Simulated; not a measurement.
Single-point calculation, with input and output: InSb

System: InSb (2 atoms in the cell).
Method: DFT PBEsol, scalar-relativistic, plane waves, PAW, PAW set soft_1, no spin polarisation.

The structure derives from a Materials Project entry. Figures and captions count atoms from 1; the log counts them from 0 in places.

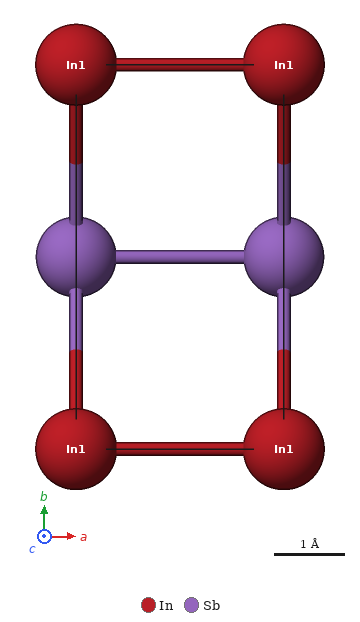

Figure 1. The input geometry (ball-and-stick view of the cell of the calculation, along the c axis; atoms are numbered from 1 in the order of the input). An atom can appear more than once, as a periodic image.

Input:
```yaml
crystal:
  lattice:
    - [2.97963593, 0.0, 0.0]
    - [0.0, 5.5175813703, 0.0]
    - [0.0, 0.0, 3.1553781827]
  atoms:
    - { symbol: In, position: [0.0, 0.0, 0.8748044108] }
    - { symbol: Sb, position: [0.0, 0.5, 0.3751955892] }
basis:
  ecutwfc: 420
kpoints:
  mp_grid: { grid: [14, 8, 14] }
hamiltonian:
  xc: pbesol
  pseudopotentials: { kind: paw, paw: { folder: soft_1 } }
scf:
  occupations: { method: gaussian, width: 0.15 }
output:
  forces: true
  stress: true
  eigenvalues: true
  write_density: true
  write_potential: true
  elf: true
  volumetric_format: npy
```

Machine: 2 threads of Arm Neoverse N1, 98 GiB of memory available, shared host.

Command:
```bash
dft run input.yaml --threads 2 --pin off --max-ram 4096MiB --backend cpu --events-out ev --progress --plain --runs-dir out
```

Log:
```
Warning: [file] the record states the generating functional pbe (its physics header spells it `PBE`), which answers neither for hamiltonian.xc's functional nor for the pbesol family's — results may be inconsistent (PPs are generated against a specific XC)
Warning: [file] the record states the generating functional pbe (its physics header spells it `PBE`), which answers neither for hamiltonian.xc's functional nor for the pbesol family's — results may be inconsistent (PPs are generated against a specific XC)
Engine: dft, aarch64-unknown-linux-gnu
Pseudopotentials: kind: paw
Pseudopotential: In, paw, valence charge 13, recommended cutoff 420 eV (normal), [file]
Pseudopotential: Sb, paw, valence charge 15, recommended cutoff 420 eV (normal), [file]
Functional definition: PBEsol
  exchange = pbesol_x
  correlation = pbesol_c
Crystal: 2 atoms, lattice volume = 51.876 Å³
Basis set: ecut = 420 eV, 1025 PW (Γ), exchange–correlation on 40×80×48 points (8 copies of the dense FFT grid, shifted against one another)
Bands: 18, of which v1, the nominal top of the filled ones, is band 14 counted from 1 (13 counted from 0)
Symmetry: 4 space group operations
Space group: Pmm2 (ITA 25), of the structure as read, at distance tolerance 3.7e-5 Å
k-points: 320 of 1568 (time reversal used)
Non-local potential: In, projectors of the file, l = 0: 2, l = 1: 2, l = 2: 2, l = 3: 1
Non-local potential: Sb, projectors of the file, l = 0: 2, l = 1: 2, l = 2: 2, l = 3: 1
PAW form: soft (Blöchl's): semilocal exchange-correlation on the pseudo side does not see the compensation charge
PAW frozen core: In, regenerated for the run's functional, and the local potential with it (the file was generated under x = pbe(κ = 0.804, μ = 0.2195149727645171), c = pbe(β = 0.06672455060314922))
PAW frozen core: Sb, regenerated for the run's functional, and the local potential with it (the file was generated under x = pbe(κ = 0.804, μ = 0.2195149727645171), c = pbe(β = 0.06672455060314922))
PAW one-centre angular grid: In, 590 points (default); XC on 64 Gauss nodes
PAW one-centre angular grid: Sb, 590 points (default); XC on 64 Gauss nodes
Initial density: superposition of atomic densities (chi_scale 0.1, normalization cell, long waves kept (reshape's long-wave potential 0.02 eV rms))
Initial wavefunctions: pseudopotential atomic-orbital guess
Functional: x = pbesol(κ = 0.804, μ = 0.12345679012345678), c = pbesol(β = 0.046)
SCF iter   1: F=—  HF=-11933.784712 eV  |F-HF|=—  |Δ(HF+E_count)|=         —  Δρ=2.27e-2  dr2=9.83e-1  ethr=3.10e-3  ⟨swp⟩=5.8  Hψ=29077  notcnv=0
preconditioner: auto → Kerker (q_TF=auto, 2.462 Å⁻¹)  [metal: Δε(μ)=0.004 eV  Ē_g=14.387 eV  σ=0.150 eV  W_gap=0.01  n_scr=16 (ndim 8)  ℏωp=21.9 eV  f_vac=0.000  D(μ)=0.93/eV (n_scr^D=2)]
SCF iter   2: F=—  HF=-11933.635988 eV  |F-HF|=—  |Δ(HF+E_count)|=   1.49e-1  Δρ=1.43e-2  dr2=4.27e-1  ethr=3.10e-3  ⟨swp⟩=2.0  Hψ=9089  notcnv=0  defer=28
SCF iter   3: F=—  HF=-11933.533239 eV  |F-HF|=—  |Δ(HF+E_count)|=   1.03e-1  Δρ=1.99e-3  dr2=7.04e-3  ethr=1.52e-3  ⟨swp⟩=2.3  Hψ=7757  notcnv=0  defer=33
SCF iter   4: F=—  HF=-11933.532841 eV  |F-HF|=—  |Δ(HF+E_count)|=   3.98e-4  Δρ=1.03e-3  dr2=7.96e-4  ethr=2.51e-5  ⟨swp⟩=1.7  Hψ=8616  notcnv=0  defer=39
SCF iter   5: F=—  HF=-11933.532767 eV  |F-HF|=—  |Δ(HF+E_count)|=   7.39e-5  Δρ=2.88e-4  dr2=9.47e-5  ethr=2.84e-6  ⟨swp⟩=2.1  Hψ=7774  notcnv=0  defer=39
SCF iter   6: F=—  HF=-11933.532759 eV  |F-HF|=—  |Δ(HF+E_count)|=   7.97e-6  Δρ=7.56e-5  dr2=3.31e-6  ethr=3.38e-7  ⟨swp⟩=2.1  Hψ=8442  notcnv=0  defer=40
SCF iter   7: F=—  HF=-11933.532758 eV  |F-HF|=—  |Δ(HF+E_count)|=   1.03e-6  Δρ=1.90e-5  dr2=1.92e-7  ethr=1.18e-8  ⟨swp⟩=2.0  Hψ=8708  notcnv=0  defer=40
SCF iter   8: F=-11933.532758 eV  HF=-11933.532758 eV  |F-HF|=3.49e-9  |Δ(HF+E_count)|=   4.08e-8  Δρ=4.06e-6  dr2=1.26e-8  ethr=3.57e-10  ⟨swp⟩=10.7  Hψ=40929  notcnv=0
SCF 1 converged in 8 iterations: F = -11933.532758 eV  dr2 = 1.26e-8
  greatest PAW one-centre occupation: 0.996 electrons in one spin orbital (limit 2), on the Sb atom at site 1 (counted from 0), in its partial waves of l = 2
```

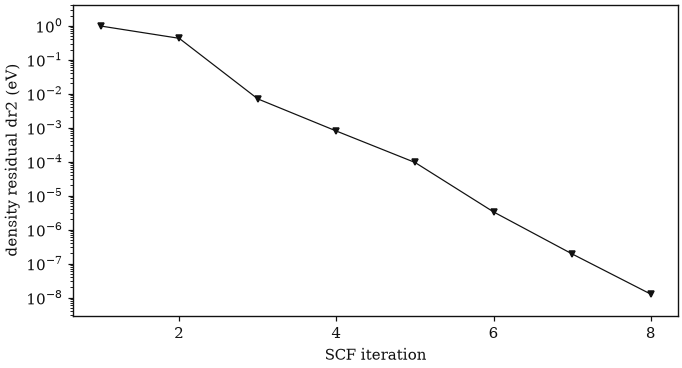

Figure 2. Convergence of the self-consistent field: density residual dr2 against the SCF iteration. The residual falls at every step.

```
SCF converged after 8 iterations
Free energy (F): -11933.532758 eV
Harris-Foulkes:  -11933.532758 eV  (|F-HF|=3.49e-9)
Internal energy: -11933.519996 eV  (E = F + TS)
E sigma→0 (E₀):  -11933.526377 eV
Entropy (-TS):   -0.012762 eV (-6.381 meV/atom)
Fermi energy:    11.187136 eV
--- Per-component energies (eV) ---
  E_band       = -160.003989
  E_kinetic    = 381.948080
  E_local      = -2468.143765  (includes V_loc(G=0)·N_el)
  E_nonlocal   = 719.320535
  E_hartree    = 1009.986349
  E_xc         = -241.617815
  E_vxc        = -182.500479  (∫ρ·V_xc dr)
  E_paw        = -8603.206664  (= ΣΔE_a)
  E_vpaw       = -630.603561  (= ΣTr[D̂ρ^β])
  E_aug_tail   = 0.000278  (compensation charges beyond the density's cutoff)
  E_ewald      = -2732.374753
  E_core_change = 0.567759  (= ΣΔE_core)
  E_smearing   = -0.012762  (= −TS)
  E_closure    = 0.000000  (closes the sum)
  Σ components = -11933.532758   (vs F -11933.532758, Δ=0.00e0)
--- Forces (eV/Å), atoms counted from 1 ---
  atom   1  In     0.00000000     0.00000000     0.00044634
  atom   2  Sb     0.00000000     0.00000000    -0.00044632
  max |Σ_I F_I| component: 1.82e-8 eV/Å
--- Stress (GPa, compression-positive) ---
        2.248307       0.000000       0.000000
        0.000000       2.148220       0.000000
        0.000000       0.000000       2.299529
  P = ⅓ Tr σ = 2.2320 GPa (22.320 kbar)
--- Band table (eV; the first three rows and the last of 320) ---
  k-point 0: bands = ["-18.0214", "-17.8889", "-17.8300", "-17.8070", "-17.7997", "-3.6753", "-3.4669", "-3.1542", "-3.0338", "-2.9574", "-1.0081", "4.8424", "6.2173", "13.9847", "15.8238", "18.1846", "18.5884", "19.5486"]
  k-point 1: bands = ["-18.0176", "-17.8857", "-17.8323", "-17.8088", "-17.7996", "-3.6640", "-3.4528", "-3.1670", "-3.0330", "-2.9645", "-0.9344", "4.9067", "6.3102", "13.1243", "15.9015", "18.2915", "18.5703", "19.1701"]
  k-point 2: bands = ["-18.0078", "-17.8757", "-17.8385", "-17.8138", "-17.7991", "-3.6367", "-3.4096", "-3.2024", "-3.0308", "-2.9845", "-0.7139", "5.0964", "6.5858", "11.5280", "16.1299", "16.9348", "17.3417", "20.1771"]
  k-point 319: bands = ["-17.9259", "-17.8720", "-17.8670", "-17.7942", "-17.7227", "-3.4512", "-3.3488", "-3.3112", "-3.0956", "-2.7440", "5.1364", "7.9145", "7.9877", "9.5453", "10.6090", "11.2492", "13.7627", "14.8797"]
```

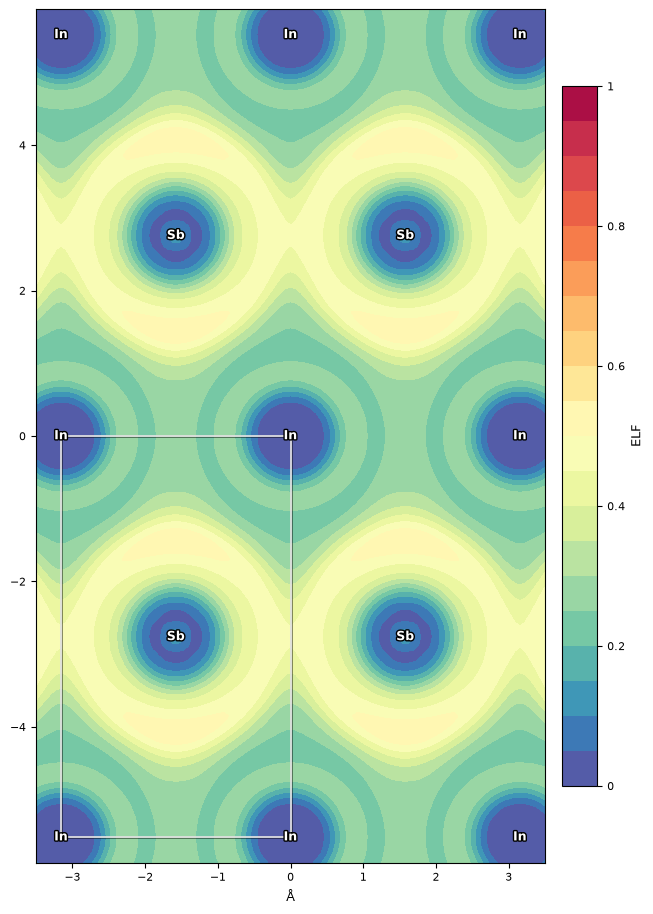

Figure 3. ELF on the (100) plane of the conventional cell. The section cuts through In and Sb sites. In–Sb (3.18 Å): the ELF is about 0.35 at the midpoint, as expected for nearly free electrons, as in a simple metal. Sb–Sb (3.16 Å): the ELF is about 0.45 at the midpoint, which marks nearly free electrons, as in a simple metal. In a PAW calculation such maps are meaningful between the atoms, not at the nuclei.

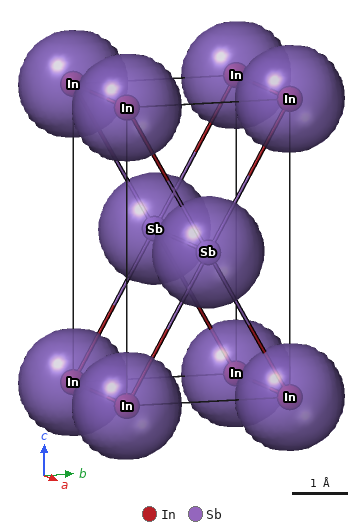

Figure 4. Isosurface of the valence pseudo-density at 0.5 e/Å³ (purple), seen slightly off an axis. Sticks mark near contacts. The outline is the cell set on symmetry axes. At this value the density breaks into separate islands; it holds about 75 % of the electrons treated as valence (semicore included). It is pinched off along the In–In (2.98 Å), Sb–Sb (2.98 Å), In–Sb (3.18 Å) and Sb–Sb (3.16 Å) contacts. On the grid the lowest density along these lines, outside the cores, is 0.23 e/Å³ (In–In, 2.98 Å), 0.29 e/Å³ (Sb–Sb, 2.98 Å), 0.19 e/Å³ (In–Sb, 3.18 Å) and 0.23 e/Å³ (Sb–Sb, 3.16 Å).

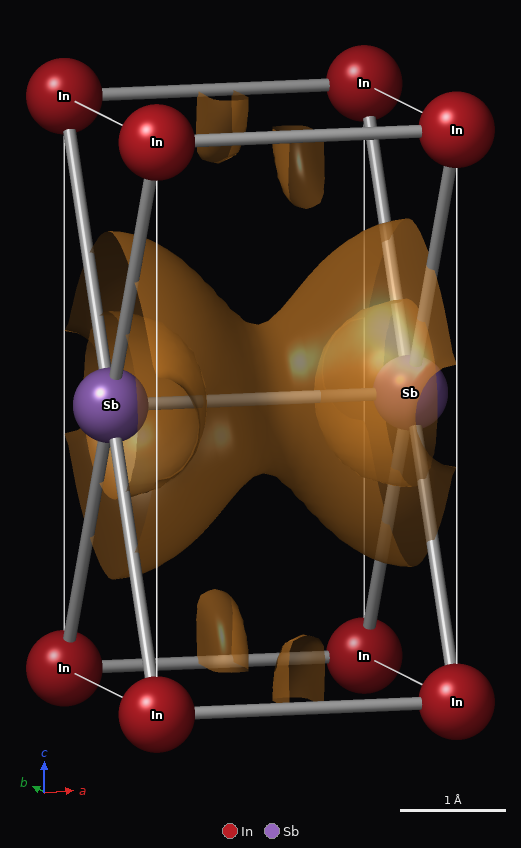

Figure 5. Isosurface of the ELF at 0.4 (orange), seen slightly off an axis. Only the valence region is drawn (cores and ρ < 0.01 e/Å³ removed). Sticks mark near contacts. The outline is the cell set on symmetry axes. Along the contacts the grid gives the following. Sb–Sb (2.98 Å): the ELF is about 0.55 at the midpoint (nearly free electrons, as in a simple metal).

Summary:

```json
{"quantity": "outcome", "value": "converged"}
{"quantity": "space group (tolerance 0.01 Å)", "value": "Pmmm (47)"}
{"quantity": "electrons treated", "value": "28"}
{"quantity": "free energy", "value": "−11933.5328 eV"}
{"quantity": "Fermi energy", "value": "11.187 eV"}
{"quantity": "gap on the k-point mesh", "value": "none (metallic)"}
{"quantity": "pressure", "value": "2.23 GPa"}
{"quantity": "largest force (length of the vector)", "value": "under 0.001 eV/Å"}
{"quantity": "wall time", "value": "33 s (CPU time 65 s)"}
{"quantity": "peak memory", "value": "0.55 GiB"}
```

Remarks:

Warnings of the run: the PAW datasets were made with another functional.
